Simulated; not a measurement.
Single-point calculation, with input and output: Mg₁₆NO₃₁ (charge −1) (part 1 of 3)

Mg₁₆NO₃₁ (defect cell, 48 atoms in the cell, total charge −1), computed with DFT PBE, scalar-relativistic, plane waves, PAW, spin-polarised.

The structure derives from a Materials Project entry.

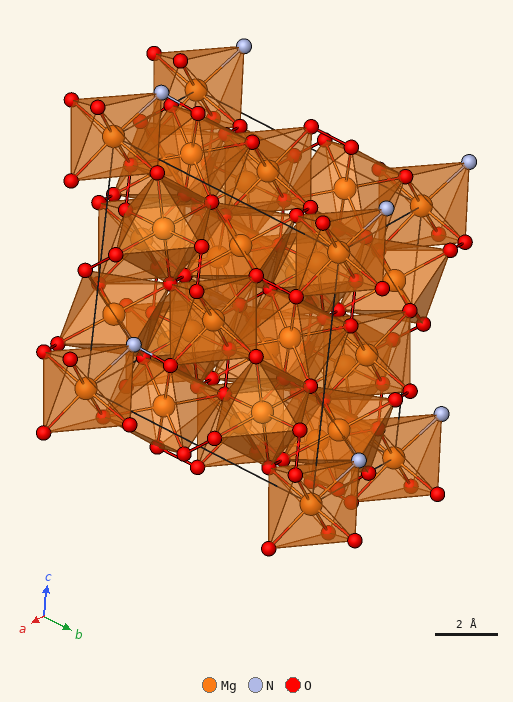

Figure 1. The input geometry (polyhedral view of the cell of the calculation, seen slightly off an axis; polyhedra are completed across the faces of the cell). An atom can appear more than once, as a periodic image.

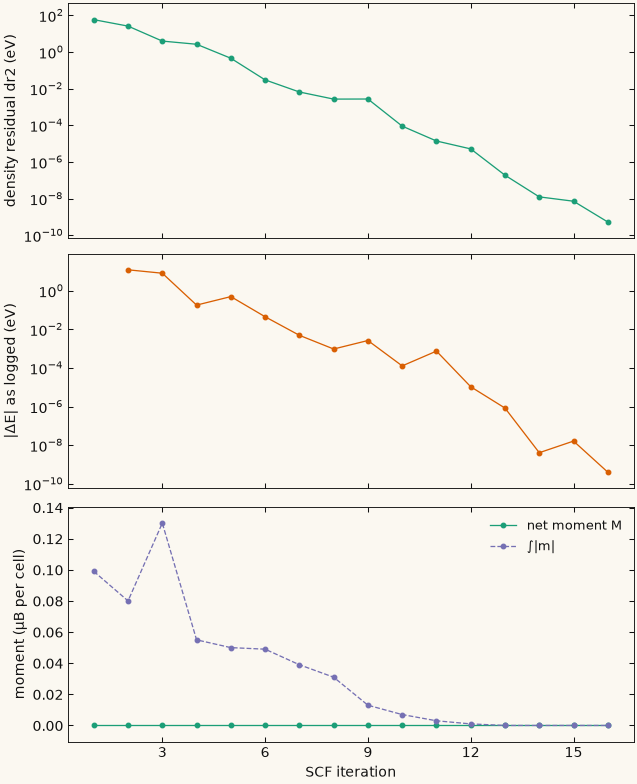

Figure 2. Convergence of the self-consistent field: density residual dr2, size of the energy change and magnetic moment against the SCF iteration. The residual falls almost steadily, with no more than small rises. The net moment stays at 0.0 μB per cell, and ∫|m| falls to zero.

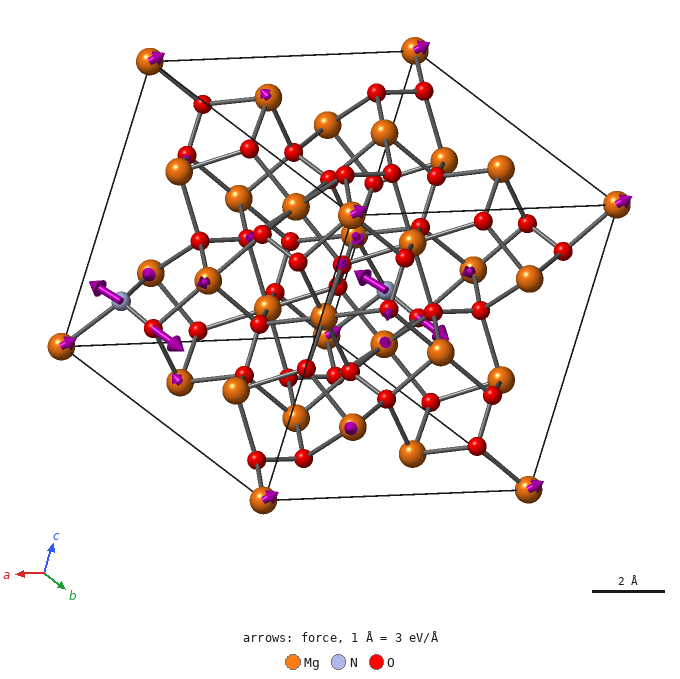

Figure 3. Forces on the atoms as pink arrows (ball-and-stick view of the cell of the calculation, seen at an oblique angle); the smallest are left out. The largest act on O45 (3.81 eV/Å); N17 (3.74 eV/Å); Mg13 (1.52 eV/Å); Mg7 (1.34 eV/Å), among others. Atoms are counted from 1 in the order of the input and aren't labelled in the picture. The geometry is not a stationary point of this energy.

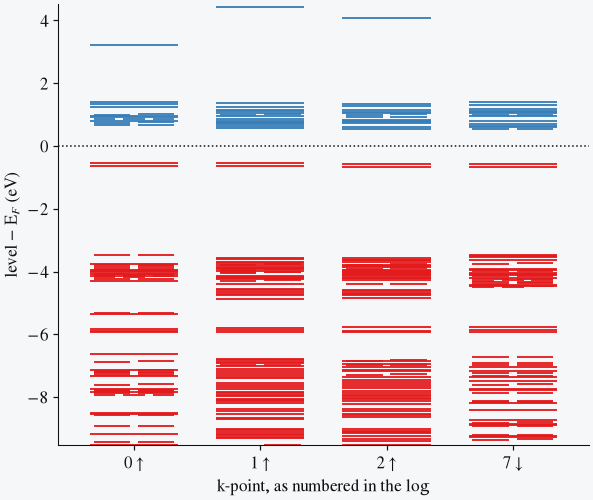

Figure 4. Kohn–Sham levels near the Fermi level (dotted) at the few k-points that the log prints; levels within 0.02 eV of each other stand side by side. Among these points the highest filled and lowest empty levels are 1.06 eV apart, which is the gap on the mesh.

The input and output of the run follow.

**Input file**
```yaml
crystal:
  lattice:
    - [-4.828612, 4.828612, 4.828612]
    - [4.828612, -4.828612, 4.828612]
    - [4.828612, 4.828612, -4.828612]
  atoms:
    - { symbol: Mg, position: [0.4995185904, 0.2502891074, 0.250685821] }
    - { symbol: Mg, position: [1.2243e-06, 0.7497128439, 0.2499757573] }
    - { symbol: Mg, position: [-0.0004120657, 0.2494926654, 0.7487576786] }
    - { symbol: Mg, position: [0.5010136906, 0.7500938711, 0.7501833423] }
    - { symbol: Mg, position: [0.7466353715, 0.2497638444, -0.000736556] }
    - { symbol: Mg, position: [0.2503156344, 0.7494202606, -0.0003273136] }
    - { symbol: Mg, position: [0.2545548993, 0.2489795485, 0.4991116046], spin: 0.2 }
    - { symbol: Mg, position: [0.7506317269, 0.750092298, 0.4997894735] }
    - { symbol: Mg, position: [0.7464605687, -0.003051778, 0.2464974418], spin: 0.2 }
    - { symbol: Mg, position: [0.2519748, 0.5012762658, 0.2508284851] }
    - { symbol: Mg, position: [0.249765166, 7.70039e-05, 0.7492426095] }
    - { symbol: Mg, position: [0.7507162682, 0.5001574146, 0.7508116072] }
    - { symbol: Mg, position: [0.0017275776, -0.002677369, -0.0011181517], spin: 0.2 }
    - { symbol: Mg, position: [0.4988512109, 0.4989899716, -0.0006538071] }
    - { symbol: Mg, position: [0.5012242258, -0.0005617025, 0.5002678804] }
    - { symbol: Mg, position: [9.21997e-05, 0.5019947563, 0.5020796911] }
    - { symbol: "N", position: [-0.001048854, 0.1771970281, 0.2547374858], spin: 0.32 }
    - { symbol: O, position: [0.5004187588, 0.6604144104, 0.2498813229] }
    - { symbol: O, position: [0.4993135663, 0.1597177698, 0.748983531] }
    - { symbol: O, position: [0.0002547191, 0.660842174, 0.7505914425] }
    - { symbol: O, position: [0.1601775044, 0.2496305167, -0.000503419] }
    - { symbol: O, position: [0.6588227192, 0.7465344481, -0.0022776937] }
    - { symbol: O, position: [0.660085895, 0.250203418, 0.5006666109] }
    - { symbol: O, position: [0.1612215642, 0.7499716697, 0.5002540704] }
    - { symbol: O, position: [0.2507528438, -0.0012102027, 0.1610457646] }
    - { symbol: O, position: [0.7487675158, 0.5003681606, 0.1603143143] }
    - { symbol: O, position: [0.7509112635, -3.658e-06, 0.6618982041] }
    - { symbol: O, position: [0.249782107, 0.4991518317, 0.6598385838] }
    - { symbol: O, position: [0.5857724475, 0.0890407977, 0.0880651972] }
    - { symbol: O, position: [0.0895511464, 0.5892439676, 0.0887751831] }
    - { symbol: O, position: [0.0892155652, 0.0892743286, 0.5877773837] }
    - { symbol: O, position: [0.5929289915, 0.5918503456, 0.5911682544] }
    - { symbol: O, position: [0.4131638958, 0.413234069, 0.4124837216] }
    - { symbol: O, position: [0.910467463, 0.9099015521, 0.4104746218] }
    - { symbol: O, position: [0.9108337059, 0.4099301924, 0.9113518646] }
    - { symbol: O, position: [0.4092516426, 0.9097722903, 0.90911348] }
    - { symbol: O, position: [0.2514054522, -0.0025349849, 0.3389401357] }
    - { symbol: O, position: [0.7501685124, 0.4994466807, 0.3387674067] }
    - { symbol: O, position: [0.7519016741, 0.001485402, 0.8415715626] }
    - { symbol: O, position: [0.2494648988, 0.4994850513, 0.8381136513] }
    - { symbol: O, position: [0.3386317723, 0.2495003461, -5.07257e-05] }
    - { symbol: O, position: [0.8391515491, 0.7500557295, 0.0003832412] }
    - { symbol: O, position: [0.8383394619, 0.2501413946, 0.4992563371] }
    - { symbol: O, position: [0.3398284846, 0.7500980749, 0.5008071882] }
    - { symbol: O, position: [0.000283206, 0.3413680905, 0.2478722665], spin: 0.14 }
    - { symbol: O, position: [0.4994186093, 0.8383071469, 0.2496324118] }
    - { symbol: O, position: [0.5009393231, 0.3391332871, 0.7507061115] }
    - { symbol: O, position: [0.0006302333, 0.8389354332, 0.7496373013] }
magnetization:
  spin_polarized: true
total_charge: -1
basis:
  ecutwfc: 420
  fft_grid_basis: typed
kpoints:
  mp_grid: { grid: [2, 2, 2] }
hamiltonian:
  xc: pbe
  pseudopotentials: { kind: paw }
scf:
  occupations: { method: gaussian, width: 0.05 }
output:
  forces: true
  stress: false
  eigenvalues: true
  bader: true
  write_density: true
  volumetric_format: npy
  populations: true
```

Launched with:
```bash
dft run input.yaml --threads 4 --pin off --max-ram 10240MiB --backend cpu --events-out ev --progress --plain --runs-dir out
```

**The program's output**
```
Engine: dft, aarch64-unknown-linux-gnu
Pseudopotentials: kind: paw
Pseudopotential: Mg, paw, valence charge 10, recommended cutoff 420 eV (normal), Mg.paw
Pseudopotential: N, paw, valence charge 5, recommended cutoff 420 eV (normal), N.paw
Pseudopotential: O, paw, valence charge 6, recommended cutoff 420 eV (normal), O.paw
Functional definition: PBE
  parameter kappa = 0.804
  parameter beta = 0.06672455060314922
  exchange = pbe_x(kappa = kappa, mu = beta*pi^2/3)
  correlation = pbe_c(beta = beta)
Crystal: 48 atoms, lattice volume = 450.326 Å³
Basis set: ecut = 420 eV, 8781 PW (Γ), exchange–correlation on 120×120×120 points (8 copies of the dense FFT grid, shifted against one another)
Bands: 225, of which v1, the nominal top of the filled ones, is band 176 counted from 1 (175 counted from 0)
Symmetry: 1 space group operations
Space group: P1 (ITA 1), of the structure as read, at distance tolerance 7.7e-5 Å
Magnetic group: BNS 1.1 (UNI 1), of the structure as read, at distance tolerance 7.7e-5 Å
k-points: 8
Non-local potential: Mg, projectors of the file, l = 0: 3, l = 1: 2, l = 2: 1
Non-local potential: N, projectors of the file, l = 0: 2, l = 1: 2, l = 2: 1
Non-local potential: O, projectors of the file, l = 0: 2, l = 1: 2, l = 2: 1
PAW form: soft (Blöchl's): semilocal exchange-correlation on the pseudo side does not see the compensation charge
PAW one-centre angular grid: Mg, 110 points (default); XC on 64 Gauss nodes
PAW one-centre angular grid: N, 110 points (default); XC on 64 Gauss nodes
PAW one-centre angular grid: O, 110 points (default); XC on 64 Gauss nodes
Initial density: superposition of atomic densities (chi_scale 0.1, normalization cell, long waves kept (reshape's long-wave potential 0.19 eV rms))
Starting moments: Σ|m| = 1.06 μB on 5 of 48 sites
Initial wavefunctions: pseudopotential atomic-orbital guess
Functional: x = pbe(κ = 0.804, μ = 0.2195149727645171), c = pbe(β = 0.06672455060314922)
SCF iter   1: F=—  HF=-48767.327914 eV  |F-HF|=—  |Δ(HF+E_count)|=         —  Δρ=7.57e-2 (↑7.12e-2 ↓7.57e-2)  dr2=5.92e1  dr2_m=3.29e-1  M=0.000 μB ∫|m|=0.099 μB  β_m=0.30  ethr=3.10e-3  ⟨swp⟩=6.0  Hψ=12860  notcnv=0  defer=100
preconditioner: auto → Resta (q_TF=auto, 2.619 Å⁻¹)  ε∞=3.8  [insulator: Δε(μ)=4.426 eV  Ē_g=15.690 eV  σ=0.050 eV  W_gap=1.00  n_scr=140 (ndim 8)  ℏωp=26.2 eV  f_vac=0.000  D(μ)=0.00/eV (n_scr^D=0)  ε∞_Penn≈3.8]
spin=Collinear: Resta preconditioning applied to the charge; magnetization (m = ρ↑ − ρ↓) channel mixes plain (no charge-response kernel on spin).
SCF iter   2: F=—  HF=-48754.993118 eV  |F-HF|=—  |Δ(HF+E_count)|=    1.23e1  Δρ=5.15e-2 (↑4.87e-2 ↓5.15e-2)  dr2=2.63e1  dr2_m=1.62e-1  M=0.000 μB ∫|m|=0.080 μB  β_m=0.30  ethr=3.10e-3  ⟨swp⟩=2.0  Hψ=5558  notcnv=0  defer=666
SCF iter   3: F=—  HF=-48746.802914 eV  |F-HF|=—  |Δ(HF+E_count)|=    8.19e0  Δρ=1.84e-2 (↑1.84e-2 ↓1.77e-2)  dr2=4.01e0  dr2_m=7.64e-2  M=0.000 μB ∫|m|=0.130 μB  β_m=0.30  ethr=3.10e-3  ⟨swp⟩=2.9  Hψ=6886  notcnv=0  defer=662
SCF iter   4: F=—  HF=-48746.619506 eV  |F-HF|=—  |Δ(HF+E_count)|=   1.83e-1  Δρ=1.25e-2 (↑1.02e-2 ↓1.25e-2)  dr2=2.69e0  dr2_m=4.18e-2  M=0.000 μB ∫|m|=0.055 μB  β_m=0.30  ethr=1.14e-3  ⟨swp⟩=2.1  Hψ=5816  notcnv=0  defer=666
SCF iter   5: F=—  HF=-48746.115859 eV  |F-HF|=—  |Δ(HF+E_count)|=   5.04e-1  Δρ=5.47e-3 (↑4.60e-3 ↓5.47e-3)  dr2=4.64e-1  dr2_m=2.08e-2  M=0.000 μB ∫|m|=0.050 μB  β_m=0.30  ethr=7.65e-4  ⟨swp⟩=2.0  Hψ=4296  notcnv=0  defer=664
SCF iter   6: F=—  HF=-48746.070259 eV  |F-HF|=—  |Δ(HF+E_count)|=   4.56e-2  Δρ=2.56e-3 (↑2.56e-3 ↓2.32e-3)  dr2=3.06e-2  dr2_m=1.03e-2  M=0.000 μB ∫|m|=0.049 μB  β_m=0.30  ethr=1.32e-4  ⟨swp⟩=2.0  Hψ=4792  notcnv=0  defer=664
SCF iter   7: F=—  HF=-48746.075248 eV  |F-HF|=—  |Δ(HF+E_count)|=   4.99e-3  Δρ=1.52e-3 (↑1.52e-3 ↓1.41e-3)  dr2=6.70e-3  dr2_m=5.40e-3  M=0.000 μB ∫|m|=0.039 μB  β_m=0.30  ethr=8.70e-6  ⟨swp⟩=2.0  Hψ=4281  notcnv=0  defer=664
Mixer restart at iter 7: flushing history
spin-set hold released at iteration 7 (site moments contracting): the magnetisation degrees of freedom join the quasi-Newton model from the next iteration; the mixer history was flushed
SCF iter   8: F=—  HF=-48746.076220 eV  |F-HF|=—  |Δ(HF+E_count)|=   9.73e-4  Δρ=1.04e-3 (↑1.04e-3 ↓1.03e-3)  dr2=2.74e-3  dr2_m=2.86e-3  M=0.000 μB ∫|m|=0.031 μB  β_m=0.60  ethr=1.90e-6  ⟨swp⟩=2.0  Hψ=3848  notcnv=0  defer=664
SCF iter   9: F=—  HF=-48746.078905 eV  |F-HF|=—  |Δ(HF+E_count)|=   2.68e-3  Δρ=5.10e-4 (↑5.10e-4 ↓2.68e-4)  dr2=2.77e-3  dr2_m=1.40e-4  M=0.000 μB ∫|m|=0.013 μB  β_m=0.54  ethr=7.78e-7  ⟨swp⟩=2.5  Hψ=5463  notcnv=0  defer=664
SCF iter  10: F=—  HF=-48746.078775 eV  |F-HF|=—  |Δ(HF+E_count)|=   1.30e-4  Δρ=1.15e-4 (↑9.26e-5 ↓1.15e-4)  dr2=9.19e-5  dr2_m=2.66e-5  M=0.000 μB ∫|m|=0.007 μB  β_m=0.68  ethr=7.78e-7  ⟨swp⟩=2.4  Hψ=4502  notcnv=0  defer=664
SCF iter  11: F=—  HF=-48746.079533 eV  |F-HF|=—  |Δ(HF+E_count)|=   7.58e-4  Δρ=4.52e-5 (↑4.52e-5 ↓4.16e-5)  dr2=1.42e-5  dr2_m=4.38e-6  M=0.000 μB ∫|m|=0.003 μB  β_m=0.79  ethr=2.61e-8  ⟨swp⟩=2.0  Hψ=5084  notcnv=0  defer=664
SCF iter  12: F=—  HF=-48746.079544 eV  |F-HF|=—  |Δ(HF+E_count)|=   1.08e-5  Δρ=2.06e-5 (↑2.04e-5 ↓2.06e-5)  dr2=5.26e-6  dr2_m=1.96e-7  M=0.000 μB ∫|m|=0.001 μB  β_m=0.68  ethr=4.03e-9  ⟨swp⟩=2.4  Hψ=4741  notcnv=0  defer=664
SCF iter  13: F=—  HF=-48746.079543 eV  |F-HF|=—  |Δ(HF+E_count)|=   8.49e-7  Δρ=5.05e-6 (↑5.05e-6 ↓4.03e-6)  dr2=1.93e-7  dr2_m=2.57e-8  M=0.000 μB ∫|m|=0.000 μB  β_m=0.66  ethr=1.49e-9  ⟨swp⟩=2.0  Hψ=4540  notcnv=0  defer=664
SCF iter  14: F=—  HF=-48746.079543 eV  |F-HF|=—  |Δ(HF+E_count)|=   4.15e-9  Δρ=1.74e-6 (↑1.45e-6 ↓1.74e-6)  dr2=1.27e-8  dr2_m=6.74e-9  M=0.000 μB ∫|m|=0.000 μB  β_m=0.79  ethr=2.84e-11  ⟨swp⟩=13.0  Hψ=17457  notcnv=0
SCF iter  15: F=—  HF=-48746.079543 eV  |F-HF|=—  |Δ(HF+E_count)|=   1.66e-8  Δρ=1.05e-6 (↑1.05e-6 ↓7.31e-7)  dr2=7.36e-9  dr2_m=9.71e-10  M=0.000 μB ∫|m|=0.000 μB  β_m=0.74  ethr=3.62e-12  ⟨swp⟩=3.0  Hψ=8039  notcnv=0
SCF iter  16: F=-48746.079543 eV  HF=-48746.079543 eV  |F-HF|=1.67e-10  |Δ(HF+E_count)|=  4.07e-10  Δρ=2.68e-7 (↑2.41e-7 ↓2.68e-7)  dr2=5.40e-10  dr2_m=1.14e-10  M=0.000 μB ∫|m|=0.000 μB  ethr=2.09e-12  ⟨swp⟩=3.0  Hψ=7704  notcnv=0
SCF 1 converged in 16 iterations: F = -48746.079543 eV  dr2 = 5.40e-10
  greatest PAW one-centre occupation: 1.000 electrons in one spin orbital (limit 2), on the Mg atom at site 13 (counted from 0), in its partial waves of l = 0
WARN: the starting moments were not kept: the SCF closed with an absolute magnetisation of 1.8e-5 μB, where they sum to 1.06 μB in size (5 sites). That is at most 0.1 of that sum. Measured as dr2_m measures the in/out step, that magnetisation stands 5.4e-11 eV from none, at or under the dr2_threshold of 1.0e-7 eV: it is no larger than a step whose dr2_m would equal this threshold. The system may hold no moment; this SCF shows only that its start led to no more than that. To try another start: raise the starting moments (crystal.atoms[].spin, magnetization.per_species, magnetization.initial_magnetization, or on a non-collinear deck that types none of these the spinor_matrix: blocks that start its atoms; where the total moment is fixed, keep their sum and leave initial_magnetization as it is; typed ones take the place of any that the run laid by itself, positive ones on a crystal's lanthanoids without a Hubbard term where scf.initial_density.shell_occupations: [] is typed) or, if the notice of its spin-set hold's release reads "site moments contracting" or "site moments show no strong build", lengthen the hold (scf.mixing.spin_hold: { on: { confirm: 4 } }). Each may lead to a state that holds a moment. A second SCF, from the converged charge density, with the starting moments and any scf.initial_density.shell_occupations laid on it anew, would have followed, and was not run: the deck does not ask for one (magnetization.retry_lost_moments is false, the default). To let it run, set magnetization.retry_lost_moments: true and run the deck again, where that key's refused combinations let it; where memory then withholds it, that run's warning says so.
SCF converged after 16 iterations
Magnetization: 0.0000 μB (176.0000 up, 176.0000 down)
Absolute magnetization: 0.0000 μB (∫|ρ↑−ρ↓|, with the PAW one-centre terms)
Spin contamination: 0.0000 ħ² per cell (⟨S²⟩ above its minimum at these occupations)
Per-site moments (μB) at R_I (Å): [(8.344519852662964e-10, 0.8522585564452217), (-6.533609000644366e-9, 0.854651516556386), (1.5767427237316274e-9, 0.8550130542931943), (1.6391609322287697e-9, 0.8528393290578428), (1.6534238320492946e-8, 0.8505152598147977), (-7.114681258907055e-9, 0.8540110808329809), (-5.433387667282022e-8, 0.8512038798622342), (1.8345393542804232e-8, 0.8511621239295668), (-4.8787106182873116e-8, 0.8515537842129763), (1.7535382210801325e-8, 0.8517116176764283), (-7.223666144087792e-9, 0.8539578962293247), (1.8102052222729956e-8, 0.8546024550683498), (-5.767887894461697e-8, 0.8492246434109659), (-6.844946220365606e-9, 0.8514547969249757), (1.7671618724283492e-8, 0.85227699817178), (1.4681576689069911e-8, 0.8494717536583065), (2.9784989048653545e-6, 0.5732730957534002), (-4.99528502129249e-9, 0.615156065767708), (-2.454216076331888e-9, 0.6151398223323911), (-1.6396305773686046e-9, 0.6150820024769742), (3.639546164551346e-9, 0.6152814451382771), (-5.1784864695492695e-9, 0.6150945810567076), (-1.313093987357159e-6, 0.616666960137159), (3.471706378895382e-8, 0.6153972946267676), (-1.452883925046293e-8, 0.614517526153126), (3.762332293264861e-8, 0.6151297208817584), (-1.330289845306549e-6, 0.6170191301607161), (2.0255521537569217e-8, 0.6150160146576855), (6.834764752312278e-9, 0.6149932187193727), (3.627386932546453e-8, 0.6157794799986763), (-1.1556155106545498e-8, 0.615748937333802), (-1.3493670841384128e-6, 0.6176191051875866), (5.740098893649318e-7, 0.6176191051875866), (5.6763886978163694e-8, 0.615748937333802), (-2.7471785967410014e-8, 0.6157794799986763), (2.7195838670277906e-8, 0.6149932187193727), (5.597655256747789e-8, 0.614517526153126), (-3.828887017370734e-8, 0.6151297208817584), (5.382276312605833e-7, 0.6170191301607161), (1.586317872106639e-8, 0.6150160146576855), (4.08584838502884e-8, 0.6152814451382771), (4.9929530821247345e-8, 0.6150945810567076), (5.366252672256284e-7, 0.616666960137159), (-3.0757110935080074e-8, 0.6153972946267676), (-4.807041088841038e-7, 0.5732730957534002), (-7.018270963736811e-9, 0.615156065767708), (-7.554260881525066e-9, 0.6151398223323911), (-1.2206295429439047e-8, 0.6150820024769742)]
Free energy (F): -48746.079543 eV
Harris-Foulkes:  -48746.079543 eV  (|F-HF|=1.67e-10)
Internal energy: -48746.079543 eV  (E = F + TS)
E sigma→0 (E₀):  -48746.079543 eV
Fermi energy:    10.445236 eV
--- Per-component energies (eV) ---
  E_band       = -5232.551255
  E_kinetic    = 6827.463717
  E_local      = -32007.520465  (includes V_loc(G=0)·N_el)
  E_nonlocal   = 3066.609430
  E_hartree    = 11026.695417
  E_xc         = -2837.500890
  E_vxc        = -3628.225181  (∫ρ·V_xc dr)
  E_paw        = -9690.139485  (= ΣΔE_a)
  E_vpaw       = -1544.348058  (= ΣTr[D̂ρ^β])
  E_aug_tail   = 0.076874  (compensation charges beyond the density's cutoff)
  E_ewald      = -25131.764141
  E_smearing   = -0.000000  (= −TS)
  E_closure    = -0.000000  (closes the sum)
  E_deformation_potential = -15.724305  (in the stress; not in F)
  Σ components = -48746.079543   (vs F -48746.079543, Δ=0.00e0)
```

The run behind this (48 atoms in its input) took 2.8 min (wall time) on 4 threads of Arm Neoverse V1, with a peak memory of 2.6 GiB. The host was shared, so the time is rough. The program was a development build.
